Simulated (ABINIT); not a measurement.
# NaHO (P4/nmm): G0W0 with ABINIT, start to end, part 2 of 3

How does a plane-wave GW calculation on NaHO (P4/nmm) run from the first input to the gap?

ABINIT 10.8.3; LDA and many-body steps on it, plane waves. Known limits of the many-body steps: not at the basis limit; coarse k mesh.

So far. Step 2 (Ground state): The gap is indirect, with the least direct gap 0.05 eV higher.

### 3. Bands along the symmetry lines

Level of this step: DFT, LDA, plane waves, norm-conserving pseudopotentials (ABINIT).

Levels along a band path, at the cheap level, show where the edges lie and whether the meshes to come will hold them.

run.abi

```
acell 3*1.0 Angstrom
rprim 
  4.410346716200 0.000000000000 0.000000000000
  0.000000000000 4.410346716200 0.000000000000
  0.000000000000 0.000000000000 3.215392708200
ntypat 3
znucl 11 1 8
natom 6
typat 1 1 2 2 3 3
xred 
  0.000000000000 0.000000000000 0.000000000000
  0.500000000000 0.500000000000 0.000000000000
  0.000000000000 0.500000000000 0.535675870000
  0.500000000000 0.000000000000 0.464324130000
  0.000000000000 0.500000000000 0.235235840000
  0.500000000000 0.000000000000 0.764764160000
pp_dirpath "pseudos"
pseudos "Na.upf, H.upf, O.upf"
ecut 38
iscf -2
irdden 1
kptopt 0
nkpt 75
kpt 
  0.00000000 0.00000000 0.00000000
  0.00000000 0.06250000 0.00000000
  0.00000000 0.12500000 0.00000000
  0.00000000 0.18750000 0.00000000
  0.00000000 0.25000000 0.00000000
  0.00000000 0.31250000 0.00000000
  0.00000000 0.37500000 0.00000000
  0.00000000 0.43750000 0.00000000
  0.00000000 0.50000000 0.00000000
  0.06250000 0.50000000 0.00000000
  0.12500000 0.50000000 0.00000000
  0.18750000 0.50000000 0.00000000
  0.25000000 0.50000000 0.00000000
  0.31250000 0.50000000 0.00000000
  0.37500000 0.50000000 0.00000000
  0.43750000 0.50000000 0.00000000
  0.50000000 0.50000000 0.00000000
  0.43750000 0.43750000 0.00000000
  0.37500000 0.37500000 0.00000000
  0.31250000 0.31250000 0.00000000
  0.25000000 0.25000000 0.00000000
  0.18750000 0.18750000 0.00000000
  0.12500000 0.12500000 0.00000000
  0.06250000 0.06250000 0.00000000
  0.00000000 0.00000000 0.00000000
  0.00000000 0.00000000 0.06250000
  0.00000000 0.00000000 0.12500000
  0.00000000 0.00000000 0.18750000
  0.00000000 0.00000000 0.25000000
  0.00000000 0.00000000 0.31250000
  0.00000000 0.00000000 0.37500000
  0.00000000 0.00000000 0.43750000
  0.00000000 0.00000000 0.50000000
  0.00000000 0.06250000 0.50000000
  0.00000000 0.12500000 0.50000000
  0.00000000 0.18750000 0.50000000
  0.00000000 0.25000000 0.50000000
  0.00000000 0.31250000 0.50000000
  0.00000000 0.37500000 0.50000000
  0.00000000 0.43750000 0.50000000
  0.00000000 0.50000000 0.50000000
  0.06250000 0.50000000 0.50000000
  0.12500000 0.50000000 0.50000000
  0.18750000 0.50000000 0.50000000
  0.25000000 0.50000000 0.50000000
  0.31250000 0.50000000 0.50000000
  0.37500000 0.50000000 0.50000000
  0.43750000 0.50000000 0.50000000
  0.50000000 0.50000000 0.50000000
  0.43750000 0.43750000 0.50000000
  0.37500000 0.37500000 0.50000000
  0.31250000 0.31250000 0.50000000
  0.25000000 0.25000000 0.50000000
  0.18750000 0.18750000 0.50000000
  0.12500000 0.12500000 0.50000000
  0.06250000 0.06250000 0.50000000
  0.00000000 0.00000000 0.50000000
  0.00000000 0.50000000 0.00000000
  0.00000000 0.50000000 0.06250000
  0.00000000 0.50000000 0.12500000
  0.00000000 0.50000000 0.18750000
  0.00000000 0.50000000 0.25000000
  0.00000000 0.50000000 0.31250000
  0.00000000 0.50000000 0.37500000
  0.00000000 0.50000000 0.43750000
  0.00000000 0.50000000 0.50000000
  0.50000000 0.50000000 0.00000000
  0.50000000 0.50000000 0.06250000
  0.50000000 0.50000000 0.12500000
  0.50000000 0.50000000 0.18750000
  0.50000000 0.50000000 0.25000000
  0.50000000 0.50000000 0.31250000
  0.50000000 0.50000000 0.37500000
  0.50000000 0.50000000 0.43750000
  0.50000000 0.50000000 0.50000000
istwfk *1
nband 23
nbdbuf 2
tolwfr 1e-08
nstep 40
prtwf 0
prtvol 0
indata_prefix "in"
outdata_prefix "out"
tmpdata_prefix "tmp"
```

Launch:

```sh
> OMP_NUM_THREADS=1 mpirun -n 4 abinit run.abi > log
```

Numbers of over 12 decimals in the logs are rounded to 6 here.

Log:

```text
.Version 10.8.3 of ABINIT. v10.8.2 released Aug 2026.

 Symmetries : space group P4/n m m (#129); Bravais tP (primitive tetrag.)
[... echo of the input left out ...]
== DATASET  1 ==================================================================
-   mpi_nproc: 4, omp_nthreads: 1 (-1 if OMP is not activated)

--- !DatasetInfo
iteration_state: {dtset: 1, }
dimensions: {natom: 6, nkpt: 75, mband: 23, nsppol: 1, nspinor: 1, nspden: 1, mpw: 4789, }
cutoff_energies: {ecut:  38.0, pawecutdg:  -1.0, }
electrons: {nelect:   3.20000000E+01, charge:   0.00000000E+00, occopt:   1.00000000E+00, tsmear:   1.00000000E-02, }

 Real(R)+Recip(G) space primitive vectors, cartesian coordinates (Bohr,Bohr^-1):
 R(1)=  8.3343474  0.0000000  0.0000000  G(1)=  0.1199854  0.0000000  0.0000000
 R(2)=  0.0000000  8.3343474  0.0000000  G(2)=  0.0000000  0.1199854  0.0000000
 R(3)=  0.0000000  0.0000000  6.0762116  G(3)=  0.0000000  0.0000000  0.1645762
 Unit cell volume ucvol=  4.2206184E+02 bohr^3
 Angles (23,13,12)=  9.00000000E+01  9.00000000E+01  9.00000000E+01 degrees

 getcut: wavevector=  0.0000  0.0000  0.0000  ngfft=  48  48  36
         ecut(hartree)=     38.000   => boxcut(ratio)=   2.07545

--- Pseudopotential description ------------------------------------------------
- Na Generated using ONCVPSP code by D. R. Hamann
- 11.00000   9.00000  180309                  znucl, zion, pspdat
12 -1012 1 -1 1968                            pspcod,pspxc,lmax,lloc,mmax
     nproj     2     2     0
  pspatm : epsatm=    9.37365322
         --- l  ekb(1:nproj) -->
             0    2.664741   -0.674314
             1   -6.796556   -2.419774
 pspatm: atomic psp has been read  and splines computed

- H Generated using ONCVPSP code by D. R. Hamann
-  1.00000   1.00000  180309                  znucl, zion, pspdat
12 -1012 1 -1 1180                            pspcod,pspxc,lmax,lloc,mmax
     nproj     2     1     0
  pspatm : epsatm=    0.35439867
         --- l  ekb(1:nproj) -->
             0   -1.665338   -0.519510
             1   -0.275071
 pspatm: atomic psp has been read  and splines computed

- O Generated using ONCVPSP code by D. R. Hamann
-  8.00000   6.00000  201201                  znucl, zion, pspdat
12 -1012 2 -1 926                             pspcod,pspxc,lmax,lloc,mmax
     nproj     2     2     1
  pspatm : epsatm=    6.27558587
         --- l  ekb(1:nproj) -->
[...]
2   -1.033686
 pspatm: atomic psp has been read  and splines computed

--------------------------------------------------------------------------------

================================================================================
 prteigrs : about to open file out_EIG
 Non-SCF case, kpt    1 (  0.00000  0.00000  0.00000), residuals and eigenvalues=
  1.17E-09  2.03E-09  2.86E-09  3.76E-09  6.83E-09  3.11E-09  1.39E-09  5.06E-09
[...]
-4.7487E-02 -4.7487E-02 -4.4390E-02 -4.4390E-02  2.8921E-01  2.8921E-01
  3.2737E-01  3.2737E-01  3.7413E-01  3.7413E-01  4.7148E-01

--- !ResultsGS
iteration_state: {dtset: 1, }
comment   : Summary of ground state results
lattice_vectors:
- [  8.3343474,   0.0000000,   0.0000000, ]
- [  0.0000000,   8.3343474,   0.0000000, ]
- [  0.0000000,   0.0000000,   6.0762116, ]
lattice_lengths: [   8.33435,    8.33435,    6.07621, ]
lattice_angles: [ 90.000,  90.000,  90.000, ] # degrees, (23, 13, 12)
lattice_volume:   4.2206184E+02
convergence: {deltae:  0.000E+00, res2:  0.000E+00, residm:  9.992E-09, diffor:  0.000E+00, }
etotal    :  -1.25525007E+02
entropy   :   0.00000000E+00
fermie    :  -2.23182530E-02
cartesian_stress_tensor: null
pressure_GPa: null
xred      :
- [  0.0000E+00,   0.0000E+00,   0.0000E+00, Na]
- [  5.0000E-01,   5.0000E-01,   0.0000E+00, Na]
- [  0.0000E+00,   5.0000E-01,   5.3568E-01,  H]
- [  5.0000E-01,   0.0000E+00,   4.6432E-01,  H]
- [  0.0000E+00,   5.0000E-01,   2.3524E-01,  O]
- [  5.0000E-01,   0.0000E+00,   7.6476E-01,  O]
cartesian_forces: null
force_length_stats: {min: null, max: null, mean: null, }

 Integrated electronic density in atomic spheres:
 ------------------------------------------------
 Atom  Sphere_radius  Integrated_density
[...]
================================================================================

 ----iterations are completed or convergence reached----

 Mean square residual over all n,k,spin=   41.425E-10; max=  99.915E-10
 reduced coordinates (array xred) for    6 atoms
[...]
0.000000000000      0.500000000000      0.235235840000
       0.500000000000      0.000000000000      0.764764160000

 cartesian coordinates (angstrom) at end:
    1      0.000000     0.000000     0.000000
    2      2.205173     2.205173     0.000000
    3      0.000000     2.205173     1.722408
    4      2.205173     0.000000     1.492984
    5      0.000000     2.205173     0.756376
    6      2.205173     0.000000     2.459017
 length scales=  1.889726125908  1.889726125908  1.889726125908 bohr
              =  1.000000000000  1.000000000000  1.000000000000 angstroms
 prteigrs : about to open file out_EIG
 Eigenvalues (hartree) for nkpt=  75  k points:
 kpt#   1, nband= 23, wtk=  1.00000, kpt=  0.0000  0.0000  0.0000 (reduced coord)
[...]
kpt#   2, nband= 23, wtk=  1.00000, kpt=  0.0000  0.0625  0.0000 (reduced coord)
[...]
kpt#   3, nband= 23, wtk=  1.00000, kpt=  0.0000  0.1250  0.0000 (reduced coord)
[...]
kpt#  74, nband= 23, wtk=  1.00000, kpt=  0.5000  0.5000  0.4375 (reduced coord)
[...]
0.28911    0.28911    0.32119    0.32119    0.37821    0.37821    0.47565
 kpt#  75, nband= 23, wtk=  1.00000, kpt=  0.5000  0.5000  0.5000 (reduced coord)
  -1.79454   -1.79454   -0.78937   -0.78937   -0.78847   -0.78847   -0.78150   -0.78150
  -0.61885   -0.61885   -0.20523   -0.20523   -0.04749   -0.04749   -0.04439   -0.04439
   0.28921    0.28921    0.32737    0.32737    0.37413    0.37413    0.47148

== END DATASET(S) ==============================================================
================================================================================

 -outvars: echo values of variables after computation  --------
            nband          23
             nkpt          75
          spgroup         129
 [... the other variables as echoed above ...]

 Calculation completed.
```

The job ended after 44 s (4 MPI ranks of Intel Xeon Platinum 8259CL at 2.50GHz (Skylake/Cascade Lake), shared host; peak memory 0.42 GiB; 2.9 min of CPU time).

Numbers from this step:

```yaml
gap: 3.194 eV
k_of_the_valence_top: 0.5, 0.5, 0
k_of_the_conduction_bottom: 0, 0, 0
least_direct_gap: 3.241 eV
```

The gap is 3.194 eV, as in the run before at this level.

The electronic bands at the labelled points (eV, zero at the top of the highest filled band):

```
    point  band 13  band 14  band 15  band 16  band 17  band 18  band 19  band 20
        Γ    -1.24    -1.24    -0.05    -0.05     3.19     7.28     8.47    11.60
        X    -1.18    -1.18    -0.69    -0.69     5.72     5.72     9.43     9.43
        M    -2.00    -2.00     0.00     0.00     6.00     6.00     8.45     8.45
        Γ    -1.24    -1.24    -0.05    -0.05     3.19     7.28     8.47    11.60
        Z    -0.46    -0.46    -0.34    -0.34     6.47     9.04    10.49    11.04
        R    -0.53    -0.53    -0.37    -0.37     7.51     7.51    10.13    10.13
        A    -0.68    -0.68    -0.60    -0.60     8.48     8.48     9.52     9.52
        Z    -0.46    -0.46    -0.34    -0.34     6.47     9.04    10.49    11.04
jump to X    -1.18    -1.18    -0.69    -0.69     5.72     5.72     9.43     9.43
        R    -0.53    -0.53    -0.37    -0.37     7.51     7.51    10.13    10.13
jump to M    -2.00    -2.00     0.00     0.00     6.00     6.00     8.45     8.45
        A    -0.68    -0.68    -0.60    -0.60     8.48     8.48     9.52     9.52
```

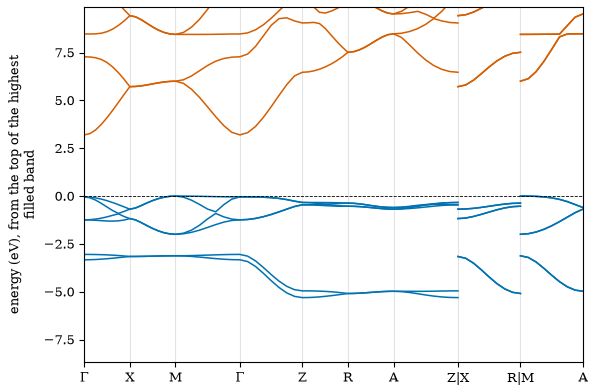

Electronic bands along the path; lines of filled and empty bands in two colours.

### 4. Empty states on the mesh, 2×2×4 mesh, 61 bands

The sums over transitions need many empty states on a uniform mesh; this step solves for them.

run.abi

```
acell 3*1.0 Angstrom
rprim 
  4.410346716200 0.000000000000 0.000000000000
  0.000000000000 4.410346716200 0.000000000000
  0.000000000000 0.000000000000 3.215392708200
ntypat 3
znucl 11 1 8
natom 6
typat 1 1 2 2 3 3
xred 
  0.000000000000 0.000000000000 0.000000000000
  0.500000000000 0.500000000000 0.000000000000
  0.000000000000 0.500000000000 0.535675870000
  0.500000000000 0.000000000000 0.464324130000
  0.000000000000 0.500000000000 0.235235840000
  0.500000000000 0.000000000000 0.764764160000
pp_dirpath "pseudos"
pseudos "Na.upf, H.upf, O.upf"
ecut 38
ngkpt 2 2 4
nshiftk 1
shiftk 0 0 0
kptopt 1
chksymbreak 0
iscf -2
irdden 1
istwfk *1
nband 61
nbdbuf 4
tolwfr 1e-09
nstep 60
prtvol 0
indata_prefix "in"
outdata_prefix "out"
tmpdata_prefix "tmp"
```

Log:

```text
.Version 10.8.3 of ABINIT. v10.8.2 released Aug 2026.

 Symmetries : space group P4/n m m (#129); Bravais tP (primitive tetrag.)
[... echo of the input left out ...]
== DATASET  1 ==================================================================
-   mpi_nproc: 4, omp_nthreads: 1 (-1 if OMP is not activated)

--- !DatasetInfo
iteration_state: {dtset: 1, }
dimensions: {natom: 6, nkpt: 9, mband: 61, nsppol: 1, nspinor: 1, nspden: 1, mpw: 4789, }
cutoff_energies: {ecut:  38.0, pawecutdg:  -1.0, }
electrons: {nelect:   3.20000000E+01, charge:   0.00000000E+00, occopt:   1.00000000E+00, tsmear:   1.00000000E-02, }

 Real(R)+Recip(G) space primitive vectors, cartesian coordinates (Bohr,Bohr^-1):
 R(1)=  8.3343474  0.0000000  0.0000000  G(1)=  0.1199854  0.0000000  0.0000000
 R(2)=  0.0000000  8.3343474  0.0000000  G(2)=  0.0000000  0.1199854  0.0000000
 R(3)=  0.0000000  0.0000000  6.0762116  G(3)=  0.0000000  0.0000000  0.1645762
 Unit cell volume ucvol=  4.2206184E+02 bohr^3
 Angles (23,13,12)=  9.00000000E+01  9.00000000E+01  9.00000000E+01 degrees

 getcut: wavevector=  0.0000  0.0000  0.0000  ngfft=  48  48  36
         ecut(hartree)=     38.000   => boxcut(ratio)=   2.07545

--- Pseudopotential description ------------------------------------------------
- Na Generated using ONCVPSP code by D. R. Hamann
- 11.00000   9.00000  180309                  znucl, zion, pspdat
12 -1012 1 -1 1968                            pspcod,pspxc,lmax,lloc,mmax
     nproj     2     2     0
  pspatm : epsatm=    9.37365322
         --- l  ekb(1:nproj) -->
             0    2.664741   -0.674314
             1   -6.796556   -2.419774
 pspatm: atomic psp has been read  and splines computed

- H Generated using ONCVPSP code by D. R. Hamann
-  1.00000   1.00000  180309                  znucl, zion, pspdat
12 -1012 1 -1 1180                            pspcod,pspxc,lmax,lloc,mmax
     nproj     2     1     0
  pspatm : epsatm=    0.35439867
         --- l  ekb(1:nproj) -->
             0   -1.665338   -0.519510
             1   -0.275071
 pspatm: atomic psp has been read  and splines computed

- O Generated using ONCVPSP code by D. R. Hamann
-  8.00000   6.00000  201201                  znucl, zion, pspdat
12 -1012 2 -1 926                             pspcod,pspxc,lmax,lloc,mmax
     nproj     2     2     1
  pspatm : epsatm=    6.27558587
         --- l  ekb(1:nproj) -->
[...]
2   -1.033686
 pspatm: atomic psp has been read  and splines computed

--------------------------------------------------------------------------------

================================================================================
 prteigrs : about to open file out_EIG
 Non-SCF case, kpt    1 (  0.00000  0.00000  0.00000), residuals and eigenvalues=
  6.39E-10  4.83E-10  6.44E-11  1.02E-10  4.89E-10  4.81E-11  5.34E-10  5.76E-10
  7.76E-11  7.11E-11  8.80E-10  8.29E-10  5.16E-10  8.38E-10  1.19E-10  3.26E-10
  2.01E-10  1.20E-10  6.59E-11  2.52E-10  3.69E-10  1.40E-10  6.80E-11  5.69E-11
[...]
3.78E-10  3.15E-09  1.48E-08  1.57E-05  3.10E-05
 -1.7951E+00 -1.7944E+00 -7.8697E-01 -7.8647E-01 -7.8647E-01 -7.8572E-01
 -7.8240E-01 -7.8240E-01 -6.3984E-01 -6.2653E-01 -1.4476E-01 -1.3445E-01
 -6.8072E-02 -6.8072E-02 -2.4032E-02 -2.4032E-02  9.5073E-02  2.4510E-01
[...]
1.3111E+00  1.3111E+00  1.3613E+00  1.3613E+00  1.3658E+00  1.4314E+00
  1.4423E+00  1.4726E+00  1.5265E+00  1.5265E+00  1.5406E+00  1.6043E+00
  1.6483E+00
 prteigrs : prtvol=0 or 1, do not print more k-points.

--- !ResultsGS
iteration_state: {dtset: 1, }
comment   : Summary of ground state results
lattice_vectors:
- [  8.3343474,   0.0000000,   0.0000000, ]
- [  0.0000000,   8.3343474,   0.0000000, ]
- [  0.0000000,   0.0000000,   6.0762116, ]
lattice_lengths: [   8.33435,    8.33435,    6.07621, ]
lattice_angles: [ 90.000,  90.000,  90.000, ] # degrees, (23, 13, 12)
lattice_volume:   4.2206184E+02
convergence: {deltae:  0.000E+00, res2:  0.000E+00, residm:  9.943E-10, diffor:  0.000E+00, }
etotal    :  -1.25525007E+02
entropy   :   0.00000000E+00
fermie    :  -2.23182530E-02
cartesian_stress_tensor: null
pressure_GPa: null
xred      :
- [  0.0000E+00,   0.0000E+00,   0.0000E+00, Na]
- [  5.0000E-01,   5.0000E-01,   0.0000E+00, Na]
- [  0.0000E+00,   5.0000E-01,   5.3568E-01,  H]
- [  5.0000E-01,   0.0000E+00,   4.6432E-01,  H]
- [  0.0000E+00,   5.0000E-01,   2.3524E-01,  O]
- [  5.0000E-01,   0.0000E+00,   7.6476E-01,  O]
cartesian_forces: null
force_length_stats: {min: null, max: null, mean: null, }

 Integrated electronic density in atomic spheres:
 ------------------------------------------------
 Atom  Sphere_radius  Integrated_density
[...]
================================================================================

 ----iterations are completed or convergence reached----

 Mean square residual over all n,k,spin=   36.886E-11; max=  99.433E-11
 reduced coordinates (array xred) for    6 atoms
[...]
0.000000000000      0.500000000000      0.235235840000
       0.500000000000      0.000000000000      0.764764160000

 cartesian coordinates (angstrom) at end:
    1      0.000000     0.000000     0.000000
    2      2.205173     2.205173     0.000000
    3      0.000000     2.205173     1.722408
    4      2.205173     0.000000     1.492984
    5      0.000000     2.205173     0.756376
    6      2.205173     0.000000     2.459017
 length scales=  1.889726125908  1.889726125908  1.889726125908 bohr
              =  1.000000000000  1.000000000000  1.000000000000 angstroms
 prteigrs : about to open file out_EIG
 Eigenvalues (hartree) for nkpt=   9  k points:
 kpt#   1, nband= 61, wtk=  0.06250, kpt=  0.0000  0.0000  0.0000 (reduced coord)
[...]
0.96706    0.99305    1.10211    1.16696    1.16696    1.17562    1.22443    1.26807
   1.31114    1.31114    1.36127    1.36127    1.36583    1.43140    1.44226    1.47263
   1.52651    1.52651    1.54058    1.60434    1.64834
 prteigrs : prtvol=0 or 1, do not print more k-points.

== END DATASET(S) ==============================================================
================================================================================

 -outvars: echo values of variables after computation  --------
            nband          61
             nkpt           9
          spgroup         129
 [... the other variables as echoed above ...]

 Calculation completed.
```

The job ended after 30 s (4 MPI ranks; peak memory 0.33 GiB; 2 min of CPU time).

Numbers from this step:

- gap: 3.194 eV
- k of the valence top: 0.5, 0.5, 0
- k of the conduction bottom: 0, 0, 0
- least direct gap: 3.241 eV
- k points computed: 9
- lowest point of the top converged band, above the valence top: 40.05 eV

On this mesh the gap is 3.194 eV.

(Continued in part 3 of 3.)

[Paths, hosts, dates, memory and timing lines, banners, echoed tables and standing remarks are left out of the program output.]

[Logs are printed without paths, hosts, clocks, repeated set-up lines and the standing remarks that a program may print on its own settings, such as how far it seeks lower states.]

[Runs of the session that timed out or met a known fault of the program may be left out.]

[Hosts, paths, dates, database ids (printed as entryN), source tags and the programs' standing remarks are cut or masked in the printed files.]

[G0W0 gaps are taken among the corrected bands and points alone; a level outside them can change the order at an edge.]

[Where the unnamed code stands beside ABINIT at settings called matched, ABINIT's density can come from a denser mesh and the files from another edition; pairs whose starting gaps differed by over 0.03 eV were left out, so agreement reads better than it is.]
